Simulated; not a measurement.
# Relaxation around Cu on the Li site in LiF

Cu on the Li site in LiF, a crystal with space group Fm3̄m: charge state +1, in a supercell of 54 atoms whose total spin moment was set to 1 μB. The atoms were relaxed with PBEsol.

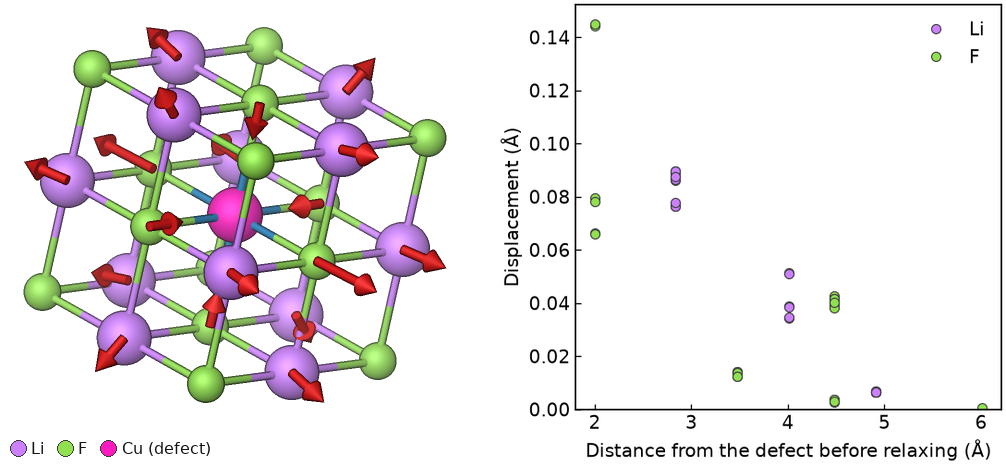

Left: the surroundings of the defect before relaxing, with arrows 10 times as long as the displacements. Right: how far each other atom moves.

The nearest neighbours of the Cu atom are six F. Some of them move toward it and others away: F from 2.00 Å to 1.92–2.15 Å. The largest displacement of another atom is 0.15 Å; beyond 4.2 Å, half the shortest distance between a defect and its periodic image, no atom moves by more than 0.05 Å.

Cost of the run (relaxation of atoms, PBEsol, spin-polarised, Li26CuF27, 54 atoms, charge +1, k-mesh 1×1×1, cutoff 420 eV): 2.9 min of wall time on 4 threads of Arm Neoverse V1, shared host.
